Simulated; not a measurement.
**B_i (6-fold void) (+1) in a 54-atom cell of BP (F-43m)**

How does the lattice of BP (F-43m) respond to B_i (6-fold void) at charge +1, and which states lie at the filling edge? The model is a cell of 54 host atoms with 1 B put in.

Main program and level: unnamed code; plane-wave PAW DFT, r2SCAN; relaxation and single points of a defect supercell at fixed charge in a uniform background.

## Step 1: Starting point

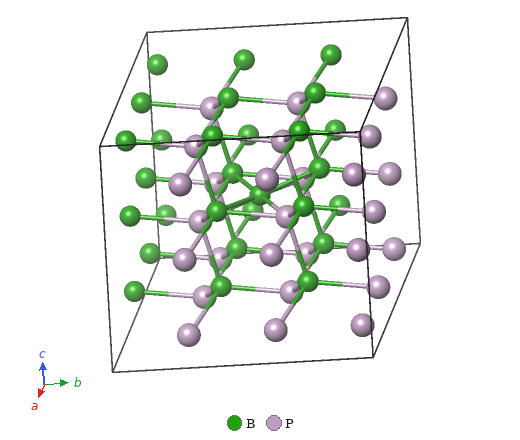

Start, viewed slightly off an axis; boron green, phosphorus pink. Bonds to atoms that aren't drawn are left out.

The cell holds 55 atoms: 28 B and 27 P. Its edges and angles: a = 9.623 Å, b = 9.623 Å, c = 9.623 Å, α = 60.0°, β = 60.0°, γ = 60.0°. It derives from BP (space group F-43m). Nearest the centre at fractional (0.792, 0.125, 0.292): B55 at 0.00 Å, P38 at 1.88 Å, B3 at 1.88 Å, B45 at 1.88 Å, P50 at 1.88 Å, P20 at 1.88 Å, B39 at 1.88 Å, P52 at 2.95 Å. The cell carries charge +1.

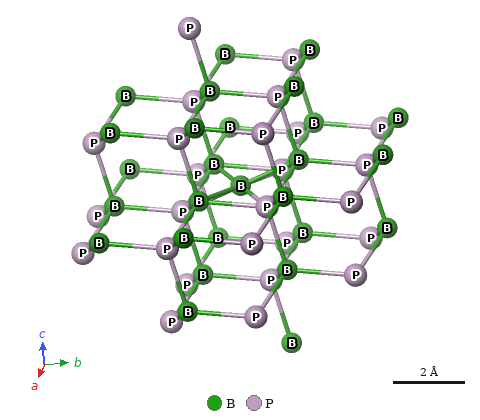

The atoms within 5 Å of the centre.

As a file:

```xyz
55
Lattice="0.0000 6.8046 6.8046 6.8046 0.0000 6.8046 6.8046 6.8046 0.0000" Properties=species:S:1:pos:R:3 pbc="T T T"
B     0.0000    0.0000    0.0000
P     3.4023    3.4023    3.4023
B     2.2682    2.2682    0.0000
P     5.6705    5.6705    3.4023
B     4.5364    4.5364    0.0000
P     7.9386    7.9386    3.4023
B     2.2682    0.0000    2.2682
P     5.6705    3.4023    5.6705
B     4.5364    2.2682    2.2682
P     7.9386    5.6705    5.6705
B     6.8046    4.5364    2.2682
P    10.2068    7.9386    5.6705
B     4.5364    0.0000    4.5364
P     7.9386    3.4023    7.9386
B     6.8046    2.2682    4.5364
P    10.2068    5.6705    7.9386
B     9.0727    4.5364    4.5364
P    12.4750    7.9386    7.9386
B     0.0000    2.2682    2.2682
P     3.4023    5.6705    5.6705
B     2.2682    4.5364    2.2682
P     5.6705    7.9386    5.6705
B     4.5364    6.8046    2.2682
P     7.9386   10.2068    5.6705
B     2.2682    2.2682    4.5364
P     5.6705    5.6705    7.9386
B     4.5364    4.5364    4.5364
P     7.9386    7.9386    7.9386
B     6.8046    6.8046    4.5364
P    10.2068   10.2068    7.9386
B     4.5364    2.2682    6.8046
P     7.9386    5.6705   10.2068
B     6.8046    4.5364    6.8046
P    10.2068    7.9386   10.2068
B     9.0727    6.8046    6.8046
P    12.4750   10.2068   10.2068
B     0.0000    4.5364    4.5364
P     3.4023    7.9386    7.9386
B     2.2682    6.8046    4.5364
P     5.6705   10.2068    7.9386
B     4.5364    9.0727    4.5364
P     7.9386   12.4750    7.9386
B     2.2682    4.5364    6.8046
P     5.6705    7.9386   10.2068
B     4.5364    6.8046    6.8046
P     7.9386   10.2068   10.2068
B     6.8046    9.0727    6.8046
P    10.2068   12.4750   10.2068
B     4.5364    4.5364    9.0727
P     7.9386    7.9386   12.4750
B     6.8046    6.8046    9.0727
P    10.2068   10.2068   12.4750
B     9.0727    9.0727    9.0727
P    12.4750   12.4750   12.4750
B     2.8352    7.3716    6.2375
```

Known beforehand: the electronic dielectric constant, 9.31, and the static one, 9.42, computed on the host (DFPT, PBEsol, on the r2SCAN cell), and a cell off the functional's own equilibrium shifts the ionic part.

The cell's shortest repeat is 9.6 Å.

The total moment is held at 2 μB.

## Step 2: Geometry, r2SCAN

Random displacements of about 0.05 Å break the site symmetry at the start, so that the relaxation can reach a distorted minimum if there is one. Forces are taken on a 2×2×2 shifted mesh. The cell holds 1 electron fewer than the neutral one, with a uniform background that keeps it neutral on the whole. The moment is locked at 2 μB to get this spin state; other moments, where tried, are runs of their own.

The input, qp1_M2.relax/input.yaml:

```yaml
crystal:
  lattice:
    - [0.0, 2.26818541, 2.26818541]
    - [2.26818541, 0.0, 2.26818541]
    - [2.26818541, 2.26818541, 0.0]
  atoms:
    - { symbol: B, position: [0.0, 0.0, 0.0] }
    - { symbol: P, position: [0.75, 0.75, 0.75] }
  supercell: [3, 3, 3]
  defects:
    - { interstitial: { symbol: B, position: [0.791667, 0.125, 0.291667] } }
total_charge: 1
basis:
  ecutwfc: 500
  xc_grid: 2
hamiltonian:
  xc: r2scan
  pseudopotentials: { kind: paw, paw: { folder: soft_1 } }
kpoints:
  mp_grid: { grid: [2, 2, 2], shift: [0.5, 0.5, 0.5] }
magnetization:
  spin_polarized: true
  initial_magnetization: 2
  spin_locking: { lock_magnetization: hard }
scf:
  occupations: { method: fixed }
  max_iter: 80
output:
  forces: true
  charged_corrections: { epsilon: 9.31, static_epsilon: 9.42 }
relax:
  f_tol: 0.02
  max_steps: 80
  random_displacement: { amplitude: 0.05, seed: 1400 }
checkpoint:
  write: "../qp1_M2.relax.run"
  compress: false
  write_wavefunctions: true
  write_every: 100000
```

On the command line:

```sh
$ dft run input.yaml --threads 4 --pin off --max-ram 7536MiB --backend cpu --events-out ev --progress --plain --runs-dir out
```

Numbers of over 12 decimals in the logs are rounded to 6 here.

The program printed:

```text
[... repeated set-up lines and file paths are left out, and long positions are rounded to six places ...]
Warning: This run holds its total moment fixed (magnetization.spin_locking.lock_magnetization: hard) and mixes its density by anderson or broyden (scf.mixing.algorithm, typed or taken by auto). [...]
Engine: dft, x86_64-unknown-linux-gnu
Pseudopotentials: kind: paw
Pseudopotential: B, paw, valence charge 3, recommended cutoff 500 eV (meta_gga), soft_1/B.paw
Pseudopotential: P, paw, valence charge 5, recommended cutoff 500 eV (meta_gga), soft_1/P.paw
Functional definition: r2SCAN
  parameter k0 = 0.174
  parameter k1 = 0.065
  parameter a1 = 4.9479
  exchange = r2scan_x(k0 = k0, k1 = k1, a1 = a1)
  correlation = r2scan_c
Crystal: 55 atoms, lattice volume = 630.129 Å³
Basis set: ecut = 500 eV, 16049 PW (Γ), exchange–correlation on 144×144×144 points (8 copies of the dense FFT grid, shifted against one another)
Bands: 165, of which v1, the nominal top of the filled ones, is band 109 counted from 1 (108 counted from 0)
Symmetry: 1 space group operations
k-points: 4 of 8 (time reversal used)
Non-local potential: B, projectors of the file, l = 0: 2, l = 1: 2, l = 2: 1
Non-local potential: P, projectors of the file, l = 0: 2, l = 1: 2, l = 2: 1
PAW form: soft (Blöchl's): semilocal exchange-correlation on the pseudo side does not see the compensation charge
PAW frozen core: B, regenerated for the run's functional (the file was generated under x = pbe(κ = 0.804, μ = 0.219515), c = pbe(β = 0.066725))
PAW frozen core: P, regenerated for the run's functional (the file was generated under x = pbe(κ = 0.804, μ = 0.219515), c = pbe(β = 0.066725))
PAW one-centre angular grid: B, 302 points (default); XC on 223 of its mesh's 2233 points in the sphere
PAW one-centre angular grid: P, 302 points (default); XC on 160 Gauss nodes
Initial density: superposition of atomic densities (chi_scale 0.1, normalization cell)
Starting moments: Σ|m| = 2 μB on 55 of 55 sites
Initial wavefunctions: pseudopotential atomic-orbital guess
Functional: x = r2scan, c = r2scan; τ floored in thin density (d = 2e-4 eV/Å³)
SCF iter   1: F=—  HF=-24917.992391 eV  |F-HF|=—  |Δ(HF+E_count)|=         —  Δρ=4.27e-2 (↑4.27e-2 ↓4.26e-2)  dr2=4.93e1  dr2_τ=1.45e0  dr2_m=1.39e-1  M=2.000 μB ∫|m|=2.001 μB  β_m=1.20  ethr=3.10e-3  ⟨swp⟩=5.8  Hψ=4708  notcnv=0  defer=420
preconditioner: auto → Resta (q_TF=auto, 2.286 Å⁻¹)  ε∞=4.5  [insulator: Δε(μ)=0.239 eV  Ē_g=11.717 eV  n_scr=136 (ndim 8)  ℏωp=21.8 eV  f_vac=0.000  ε∞_Penn≈4.5]
spin=Collinear: Resta preconditioning applied to the charge; magnetization (m = ρ↑ − ρ↓) channel mixes plain (no charge-response kernel on spin).
SCF iter   2: F=—  HF=-24911.838081 eV  |F-HF|=—  |Δ(HF+E_count)|=    6.15e0  Δρ=2.95e-2 (↑2.94e-2 ↓2.95e-2)  dr2=2.24e1  dr2_τ=4.85e-2  dr2_m=1.15e-2  M=2.000 μB ∫|m|=2.061 μB  β_m=1.20  ethr=3.10e-3  ⟨swp⟩=2.6  Hψ=2291  notcnv=0  defer=428  κ⁻¹=1.0e0(r=1)
SCF iter   3: F=—  HF=-24908.423429 eV  |F-HF|=—  |Δ(HF+E_count)|=    3.41e0  Δρ=1.07e-2 (↑1.07e-2 ↓1.07e-2)  dr2=2.62e0  dr2_τ=1.12e-2  dr2_m=1.55e-2  M=2.000 μB ∫|m|=2.180 μB  β_m=1.20  ethr=3.10e-3  ⟨swp⟩=3.1  Hψ=1844  notcnv=0  defer=432  κ⁻¹=6.7e-2(r=2)
SCF iter   4: F=—  HF=-24908.390546 eV  |F-HF|=—  |Δ(HF+E_count)|=   3.29e-2  Δρ=5.10e-3 (↑5.06e-3 ↓5.10e-3)  dr2=6.80e-1  dr2_τ=2.00e-3  dr2_m=4.39e-4  M=2.000 μB ∫|m|=2.124 μB  β_m=1.20  ethr=1.20e-3  ⟨swp⟩=3.1  Hψ=2040  notcnv=0  defer=432  κ⁻¹=8.2e-3(r=3)
SCF iter   5: F=—  HF=-24908.348188 eV  |F-HF|=—  |Δ(HF+E_count)|=   4.24e-2  Δρ=1.25e-3 (↑1.23e-3 ↓1.25e-3)  dr2=2.85e-2  dr2_τ=5.52e-4  dr2_m=2.20e-3  M=2.000 μB ∫|m|=2.083 μB  β_m=1.20  ethr=3.12e-4  ⟨swp⟩=3.0  Hψ=1874  notcnv=0  defer=432  κ⁻¹=1.1e-3(r=4)
SCF iter   6: F=—  HF=-24908.363831 eV  |F-HF|=—  |Δ(HF+E_count)|=   1.56e-2  Δρ=7.41e-4 (↑7.41e-4 ↓7.25e-4)  dr2=6.95e-3  dr2_τ=2.07e-4  dr2_m=3.50e-5  M=2.000 μB ∫|m|=2.100 μB  β_m=1.20  ethr=1.31e-5  ⟨swp⟩=3.5  Hψ=1905  notcnv=0  defer=432  κ⁻¹=1.0e-4(r=5)
SCF iter   7: F=—  HF=-24908.366397 eV  |F-HF|=—  |Δ(HF+E_count)|=   2.57e-3  Δρ=3.70e-4 (↑3.53e-4 ↓3.70e-4)  dr2=1.61e-3  dr2_τ=5.17e-5  dr2_m=3.68e-5  M=2.000 μB ∫|m|=2.104 μB  β_m=1.20  ethr=3.19e-6  ⟨swp⟩=2.5  Hψ=2187  notcnv=0  defer=432  κ⁻¹=4.3e-5(r=6)
SCF iter   8: F=—  HF=-24908.367606 eV  |F-HF|=—  |Δ(HF+E_count)|=   1.21e-3  Δρ=1.10e-4 (↑1.10e-4 ↓1.08e-4)  dr2=2.06e-4  dr2_τ=2.27e-6  dr2_m=6.09e-6  M=2.000 μB ∫|m|=2.102 μB  β_m=1.20  ethr=7.39e-7  ⟨swp⟩=2.5  Hψ=1865  notcnv=0  defer=432  κ⁻¹=4.9e-6(r=7)
SCF iter   9: F=—  HF=-24908.367698 eV  |F-HF|=—  |Δ(HF+E_count)|=   9.21e-5  Δρ=4.21e-5 (↑3.93e-5 ↓4.21e-5)  dr2=2.76e-5  dr2_τ=2.37e-7  dr2_m=7.55e-7  M=2.000 μB ∫|m|=2.100 μB  β_m=1.20  ethr=9.44e-8  ⟨swp⟩=2.5  Hψ=1799  notcnv=0  defer=432  κ⁻¹=1.5e-6(r=8)
SCF iter  10: F=—  HF=-24908.367712 eV  |F-HF|=—  |Δ(HF+E_count)|=   1.39e-5  Δρ=1.20e-5 (↑1.19e-5 ↓1.20e-5)  dr2=2.67e-6  dr2_τ=1.29e-7  dr2_m=1.01e-7  M=2.000 μB ∫|m|=2.100 μB  β_m=1.20  ethr=4.59e-9  ⟨swp⟩=4.8  Hψ=3726  notcnv=0  κ⁻¹=2.3e-7(r=8)
SCF iter  11: F=-24908.367710 eV  HF=-24908.367711 eV  |F-HF|=9.92e-7  |Δ(HF+E_count)|=   1.46e-6  Δρ=6.30e-6 (↑6.29e-6 ↓6.30e-6)  dr2=6.78e-7  dr2_τ=5.89e-8  dr2_m=6.40e-9  M=2.000 μB ∫|m|=2.100 μB  ethr=1.23e-9  ⟨swp⟩=3.5  Hψ=3108  notcnv=0
SCF 1 converged in 11 iterations: F = -24908.367710 eV  dr2 = 6.78e-7
  greatest PAW one-centre occupation: 0.774 electrons in one spin orbital (limit 2), on the P atom at site 37 (counted from 0), in its partial waves of l = 0
relax step   1: F+E_penalty+E_count = -24908.36770958 eV  Δ(F+E_penalty+E_count) = +0.000e0 eV  max|allowed force component| = 3.066e0 eV/Å  Δτ_max = 0.0000 Å  (11 SCF iters, dr2 threshold 1.00e-5 eV, accepted)
[... the SCF cycles and remarks between the steps are left out from here to the last step ...]
relax step   2: F+E_penalty+E_count = -24910.13565173 eV  Δ(F+E_penalty+E_count) = -1.768e0 eV  max|allowed force component| = 1.389e0 eV/Å  Δτ_max = 0.0858 Å  (6 SCF iters, dr2 threshold 1.00e-4 eV, accepted)
relax step   3: F+E_penalty+E_count = -24910.55207778 eV  Δ(F+E_penalty+E_count) = -4.164e-1 eV  max|allowed force component| = 4.334e-1 eV/Å  Δτ_max = 0.2000 Å  (7 SCF iters, dr2 threshold 1.00e-4 eV, accepted)
relax step   4: F+E_penalty+E_count = -24910.60350102 eV  Δ(F+E_penalty+E_count) = -5.142e-2 eV  max|allowed force component| = 6.386e-2 eV/Å  Δτ_max = 0.1152 Å  (7 SCF iters, dr2 threshold 1.83e-5 eV, accepted)
SCF iter   1: F=—  HF=-24910.604730 eV  |F-HF|=—  |Δ(HF+E_count)|=         —  Δρ=2.51e-4 (↑2.51e-4 ↓2.05e-4)  dr2=9.06e-4  dr2_τ=1.38e-4  dr2_m=1.23e-4  M=2.000 μB ∫|m|=2.103 μB  β_m=1.20  ethr=2.62e-6  ⟨swp⟩=5.5  Hψ=2703  notcnv=0  defer=432
SCF iter   2: F=—  HF=-24910.605371 eV  |F-HF|=—  |Δ(HF+E_count)|=   6.41e-4  Δρ=1.32e-4 (↑1.31e-4 ↓1.32e-4)  dr2=4.36e-4  dr2_τ=1.25e-6  dr2_m=1.39e-6  M=2.000 μB ∫|m|=2.103 μB  β_m=1.20  ethr=4.16e-7  ⟨swp⟩=2.6  Hψ=2276  notcnv=0  defer=432  κ⁻¹=1.0e0(r=1)
SCF iter   3: F=—  HF=-24910.605306 eV  |F-HF|=—  |Δ(HF+E_count)|=   6.45e-5  Δρ=7.66e-5 (↑7.66e-5 ↓7.51e-5)  dr2=1.21e-4  dr2_τ=3.44e-7  dr2_m=6.14e-7  M=2.000 μB ∫|m|=2.103 μB  β_m=1.20  ethr=2.00e-7  ⟨swp⟩=2.8  Hψ=1786  notcnv=0  defer=432  κ⁻¹=2.1e-1(r=2)
SCF iter   4: F=—  HF=-24910.605297 eV  |F-HF|=—  |Δ(HF+E_count)|=   9.30e-6  Δρ=2.56e-5 (↑2.45e-5 ↓2.56e-5)  dr2=1.23e-5  dr2_τ=4.87e-8  dr2_m=1.72e-7  M=2.000 μB ∫|m|=2.103 μB  β_m=1.20  ethr=5.53e-8  ⟨swp⟩=2.5  Hψ=1724  notcnv=0  defer=432  κ⁻¹=1.4e-2(r=3)
SCF iter   5: F=—  HF=-24910.605090 eV  |F-HF|=—  |Δ(HF+E_count)|=   2.07e-4  Δρ=1.25e-5 (↑1.25e-5 ↓1.21e-5)  dr2=2.83e-6  dr2_τ=8.28e-9  dr2_m=4.08e-8  M=2.000 μB ∫|m|=2.103 μB  β_m=1.20  ethr=5.63e-9  ⟨swp⟩=2.6  Hψ=1760  notcnv=0  defer=432  κ⁻¹=4.8e-3(r=4)
SCF iter   6: F=—  HF=-24910.605091 eV  |F-HF|=—  |Δ(HF+E_count)|=   6.56e-7  Δρ=5.27e-6 (↑4.57e-6 ↓5.27e-6)  dr2=4.33e-7  dr2_τ=1.29e-9  dr2_m=9.77e-9  M=2.000 μB ∫|m|=2.103 μB  β_m=1.20  ethr=1.30e-9  ⟨swp⟩=2.1  Hψ=1669  notcnv=0  defer=432  κ⁻¹=4.7e-4(r=5)
SCF iter   7: F=—  HF=-24910.605091 eV  |F-HF|=—  |Δ(HF+E_count)|=   1.98e-7  Δρ=2.14e-6 (↑2.14e-6 ↓2.02e-6)  dr2=8.61e-8  dr2_τ=3.90e-10  dr2_m=1.50e-9  M=2.000 μB ∫|m|=2.103 μB  β_m=1.20  ethr=4.59e-11  ⟨swp⟩=4.9  Hψ=3959  notcnv=0  κ⁻¹=9.2e-5(r=6)
SCF iter   8: F=-24910.605091 eV  HF=-24910.605091 eV  |F-HF|=5.13e-9  |Δ(HF+E_count)|=   3.19e-8  Δρ=7.86e-7 (↑7.86e-7 ↓7.05e-7)  dr2=1.08e-8  dr2_τ=7.96e-11  dr2_m=3.40e-10  M=2.000 μB ∫|m|=2.103 μB  ethr=3.95e-11  ⟨swp⟩=3.8  Hψ=3118  notcnv=0
SCF 5 converged in 8 iterations: F = -24910.605091 eV  dr2 = 1.08e-8
relax step   5: F+E_penalty+E_count = -24910.60509093 eV  Δ(F+E_penalty+E_count) = -1.590e-3 eV  max|allowed force component| = 8.306e-3 eV/Å  Δτ_max = 0.0134 Å  (8 SCF iters, accepted)
NSCF: frozen V_eff on 4 k-points
the band table was solved once a step of the walk had ended and its energy, with any forces and stress, was formed, with the checks that follow a solve (8045 applications of the Hamiltonian). They found nothing against the state; [...]
iter 1 solved again at ethr=4.95e-12 eV; its pass at ethr=3.10e-3 eV (dr2=1.08e-8 eV) is discarded
SCF iter   1: F=—  HF=-24910.605091 eV  |F-HF|=—  |Δ(HF+E_count)|=         —  Δρ=7.85e-7 (↑7.85e-7 ↓7.05e-7)  dr2=1.08e-8  dr2_τ=7.96e-11  dr2_m=3.40e-10  M=2.000 μB ∫|m|=2.103 μB  β_m=1.20  ethr=4.95e-12  ⟨swp⟩=1.0  Hψ=3672  notcnv=0
SCF iter   2: F=-24910.605091 eV  HF=-24910.605091 eV  |F-HF|=2.91e-9  |Δ(HF+E_count)|=   3.78e-9  Δρ=5.53e-7 (↑5.53e-7 ↓5.36e-7)  dr2=6.11e-9  dr2_τ=3.09e-11  dr2_m=2.12e-11  M=2.000 μB ∫|m|=2.103 μB  ethr=4.95e-12  ⟨swp⟩=2.9  Hψ=2342  notcnv=0
SCF 6 converged in 2 iterations: F = -24910.605091 eV  dr2 = 6.11e-9
NSCF: frozen V_eff on 4 k-points
the band table was solved once a step of the walk had ended and its energy, with any forces and stress, was formed, with the checks that follow a solve (4879 applications of the Hamiltonian). They found nothing against the state; [...]
SCF converged after 2 iterations
Stability not checked: this state was not tested for a lower state beside it, because the mixer in use, unlike msr1, does not test its closes by its own steps (another_mixer; see scf.mixing.algorithm and scf.lower_state_search)
Magnetization: 2.0000 μB (110.0000 up, 108.0000 down)
Absolute magnetization: 2.1057 μB (∫|ρ↑−ρ↓|, with the PAW one-centre terms)
Spin contamination: 0.0118 ħ² per cell (⟨S²⟩ above its minimum at these occupations)
Per-site moments (μB) at R_I (Å): [(0.011857, 0.800955), (0.0030876, 0.805770), (0.0093752, 0.763668), [... 52 left out ...]
Free energy (F): -24910.605091 eV
Harris-Foulkes:  -24910.605091 eV  (|F-HF|=2.91e-9)
Internal energy: -24910.605091 eV  (E = F + TS)
E sigma→0 (E₀):  -24910.605091 eV
Fermi energy:    10.350252 (↑ 10.499440, ↓ 9.108713) eV
--- Per-component energies (eV) ---
  E_band       = 537.808310
  E_kinetic    = 3300.664791
  E_local      = -1645.951834  (includes V_loc(G=0)·N_el)
  E_nonlocal   = 1055.150714
  E_hartree    = 472.770573
  E_xc         = -2765.251069
  E_vxc        = -2974.641026  (∫ρ·V_xc dr)
  E_paw        = -17510.702105  (= ΣΔE_a)
  E_vpaw       = -278.009367  (= ΣTr[D̂ρ^β])
  E_aug_tail   = 0.000008  (compensation charges beyond the density's cutoff)
  E_vtau       = 135.053825  (kinetic-family band-sum trace: ∫τ·v_τ [+ j·A + Jᵃ·Aᵃ] dr)
  E_ewald      = -7814.317046
  E_core_change = -2.969123  (= ΣΔE_core)
  E_smearing   = -0.000000  (= −TS)
  E_closure    = 0.000000  (closes the sum)
  E_deformation_potential = 16.462148  (in the stress; not in F)
  Σ components = -24910.605091   (vs F -24910.605091, Δ=0.00e0)
--- Forces (eV/Å), atoms counted from 1 ---
  atom   1  B      0.00199750     0.00380776    -0.00082410
  atom   2  P     -0.00173815     0.00002662     0.00120415
  atom   3  B      0.00330466    -0.00066398     0.00000406
  [... 16 atoms left out ...]
  atom  20  P     -0.00492280    -0.00462468    -0.00084147
  [... 1 atom left out ...]
  atom  22  P      0.00183984     0.00089108     0.00000805
  [... 15 atoms left out ...]
  atom  38  P     -0.00070921     0.00038227     0.00826797
  atom  39  B      0.00824991     0.00692274     0.00380576
  [... 1 atom left out ...]
  atom  41  B     -0.00076121    -0.00078055    -0.00381392
  [... 3 atoms left out ...]
  atom  45  B     -0.00040071     0.00005399    -0.00106504
  [... 4 atoms left out ...]
  atom  50  P     -0.00219732    -0.00535616     0.00033430
  [... 1 atom left out ...]
  atom  52  P     -0.00055556     0.00161910    -0.00001338
  [... 2 atoms left out ...]
  atom  55  B     -0.00760644    -0.00612864    -0.00743311
  max |Σ_I F_I| component: 2.18e-3 eV/Å
--- Charged-cell corrections in eV (Makov–Payne, q = +1.000 e, ε = 9.420) ---
  F (periodic)     = -24910.605091  (uncorrected; the corrections below are reported, never added to it)
  E_corr1          = +0.257494  (monopole, q²α_M/2εL)
  F Makov-Payne    = -24910.347597  (F + E_corr1; no measured alignment; for a localised charge, not one spread in a band: unchecked)
  no potential alignment in this run, which stands beside a crystal: run the host's input off dft write-host-input, and read the two finished runs by dft place-levels (neither reads a slab, a wire or a sheet, whose cell leaves a vacuum)
--- Band table (eV; the first three rows and the last of 8) ---
  k-point 0 ↑: bands = ["-7.2528", "-6.2104", "-5.5940", "-5.3329", [... 157 left out ...] "15.7226", "16.2352", "16.4721", "16.5313"]
  k-point 1 ↑: bands = ["-7.1180", "-6.2475", "-5.9654", "-5.5771", [... 157 left out ...] "15.7473", "15.8666", "15.8815", "15.9471"]
  [... further k-points left out ...]
--- Relaxed structure (5 steps of the walk, 5 accepted, 0 SCFs on fresh bases) ---
  F+E_penalty+E_count = -24910.60509093 eV   max|allowed force component| = 8.306e-3 eV/Å
  atoms:
    - { symbol: B, position: [0.001968, -0.000168, -0.003634] }
    - { symbol: P, position: [0.250055, 0.250428, 0.249537] }
    - { symbol: B, position: [-0.003292, -0.000231, 0.337861] }
    [... 16 atoms left out ...]
    - { symbol: P, position: [0.575065, 0.257664, 0.243303] }
    [... 1 atom left out ...]
    - { symbol: P, position: [0.581551, 0.249528, 0.587592] }
    [... 15 atoms left out ...]
    - { symbol: P, position: [0.924179, 0.258232, 0.242885] }
    - { symbol: B, position: [0.665830, -0.000147, 0.337733] }
    [... 1 atom left out ...]
    - { symbol: B, position: [0.665528, -0.000407, 0.669515] }
    [... 3 atoms left out ...]
    - { symbol: B, position: [0.665731, 0.330779, 0.337885] }
    [... 4 atoms left out ...]
    - { symbol: P, position: [0.923606, 0.909093, 0.243328] }
    [... 1 atom left out ...]
    - { symbol: P, position: [0.915461, 0.915621, 0.587578] }
    [... 2 atoms left out ...]
    - { symbol: B, position: [0.786590, 0.120733, 0.307384] }
```

Wall time 5.9 min (4 threads of Intel Xeon Platinum 8259CL at 2.50GHz (Skylake/Cascade Lake), shared host); peak memory 3.6 GiB; 21 min of CPU time.

(Continued in part 2 of 2.)

[Logs are printed without paths, hosts, clocks, repeated set-up lines and the standing remarks that a program may print on its own settings, such as how far it seeks lower states.]

[Hosts, paths, dates, database ids (printed as entryN), source tags and the programs' standing remarks are cut or masked in the printed files.]

[A defect's name tells the site on which it was built; relaxed atoms can leave that site.]

[For some hosts the program warned that the k-mesh of the response run may be too coarse for force constants and the static dielectric constant; such warnings are not shown here.]
